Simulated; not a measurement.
# Single-point calculation, with input and output: CH2AlS

CH2AlS, multiplicity 2, SMILES [AlH2][C]=S, computed with UKS PBE0-D4/def2-TZVPP.

The geometry is a minimum found at another level. The geometry comes from this level: PBE0-D4/def2-TZVP.

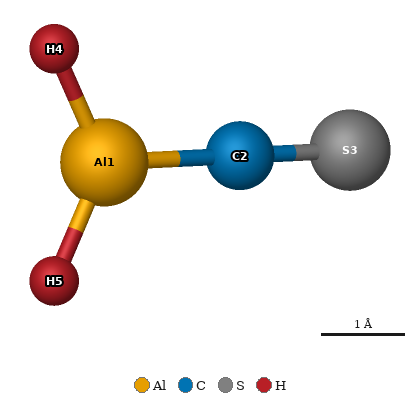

The structure (ball-and-stick view, seen at a tilt; atoms are numbered from 1 in the order of the input). Sticks mark near contacts. Bond lengths as drawn: Al–C 1.90 Å, Al–H 1.58 Å and C–S 1.54 Å.

Input file:
```yaml
crystal:
  periodic: [false, false, false]
  atoms:
    - {symbol: Al, position_ang: [-0.226014, 0.614992, -0.436510]}
    - {symbol: C, position_ang: [0.318813, -0.868407, 0.616784]}
    - {symbol: S, position_ang: [0.761497, -2.072647, 1.470873]}
    - {symbol: H, position_ang: [0.878646, 1.264838, -1.357233]}
    - {symbol: H, position_ang: [-1.732942, 1.061223, -0.293924]}
basis:
  gaussian: {orbitals: def2-TZVPP}
magnetization: {spin_polarized: true, initial_magnetization: 1}
hamiltonian: {xc: pbe0, dispersion: d4}
output: {orbitals: {seedname: orbitals}}
```

Run on 2 threads of AMD EPYC, 23 GiB of memory available, shared host.

Launched with:
```bash
dft run in.yaml --threads 2 --pin off --events-out ev --progress --plain --max-ram 4352MiB
```

Output:
```
Functional definition: PBE0
  name "PBE0"
  cite "Adamo & Barone, J. Chem. Phys. 110, 6158 (1999) doi:10.1063/1.478522"
  cite "Perdew, Burke & Ernzerhof, Phys. Rev. Lett. 77, 3865 (1996) doi:10.1103/PhysRevLett.77.3865"
  parent pbe
  parameter a = 0.25
  parameter kappa = 0.804
  parameter beta = 0.06672455060314922
  exchange = (1 - a)*pbe_x(kappa = kappa, mu = beta*pi^2/3) + a*exact_x
  correlation = pbe_c(beta = beta)
913 factors; their error is unknown
mean field evaluation 1: about -18486.9017 eV, gradient 3.4e1 eV
mean field evaluation 2: about -18472.1425 eV, gradient 5.8e1 eV
mean field evaluation 4: about -18492.3836 eV, gradient 1.9e0 eV
mean field evaluation 8: about -18492.4027 eV, gradient 6.2e-2 eV
mean field evaluation 16: about -18492.4243 eV, gradient 1.7e-3 eV
mean field -18492.42425886 eV, -679.5840568979 hartree, gradient 1.8e-5 eV, S^2 0.754336; 2 other end points of the search recorded, 0 dependent functions left out
reference -18492.42428956 eV, -679.5840580258 hartree; 19, 18 occupied and 124, 125 virtual orbitals, 913 factors
Total energy: -18492.50263684 eV, -679.5869372352 hartree
```

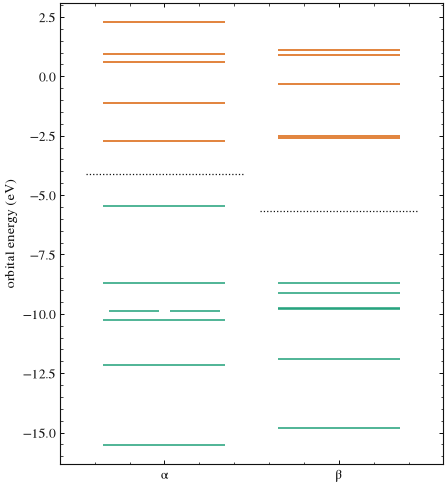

Orbital energies near the frontier for α and β spins; the dotted line parts filled from empty levels, and levels within 0.02 eV of each other stand side by side. α: highest filled −5.47 eV, lowest empty −2.74 eV, 2.73 eV apart; β: highest filled −8.71 eV, lowest empty −2.61 eV, 6.10 eV apart.

Results in brief:

| quantity | value |
| --- | --- |
| outcome | converged |
| total energy | −18492.5026 eV |
| mean-field energy | −18492.4243 eV |
| dispersion energy | −0.0783 eV |
| ⟨S²⟩ | 0.754 |
| SCF solution under orbital rotations | stable |
| HOMO (either spin) | −5.47 eV |
| LUMO (either spin) | −2.74 eV |
| wall time | 4.2 s (CPU time 8 s) |
| peak memory | 0.35 GiB |
